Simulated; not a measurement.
# The band structure of BiBrO

BiBrO (space group P4/nmm, No. 129); a = 3.883 Å and c = 7.889 Å. These bands were computed with LDA (a plane-wave cutoff of 420 eV and 6 × 6 × 4 k-points). Dots are the computed points. Zero is the top of the valence band.

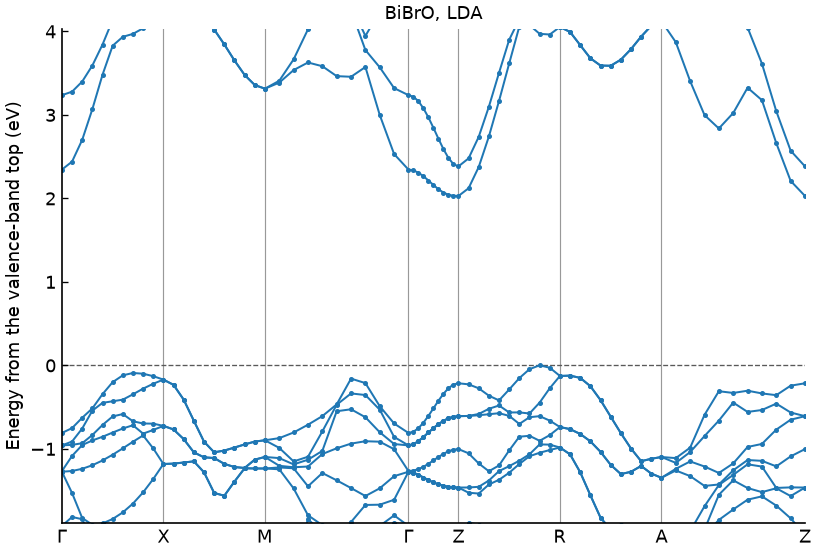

On the lines shown, the highest filled state is between R and Z (about 20 % of the way from R), the lowest empty one at Z. The gap between them is 2.03 eV and indirect; the smallest vertical gap is 2.24 eV, at Z. LDA as a rule gives too small a gap, so the measured one is probably larger. Spin–orbit coupling is left out; with Bi in the crystal it would split and shift some of these bands, gaps included.

| point | highest filled (eV) | lowest empty (eV) | difference (eV) |
| --- | --- | --- | --- |
| Γ | −0.81 | 2.34 | 3.15 |
| X | −0.17 | 4.26 | 4.43 |
| M | −0.90 | 3.31 | 4.21 |
| Z | −0.22 | 2.03 | 2.24 |
| R | −0.13 | 4.05 | 4.18 |
| A | −1.10 | 4.12 | 5.22 |

Some of these levels lie outside the frame of the plot.

Measured cost: 4 s on 4 threads of Arm Neoverse V1, shared host (SCF and bands, LDA, BiBrO, 6 atoms, k-mesh 6×6×4, cutoff 420 eV).
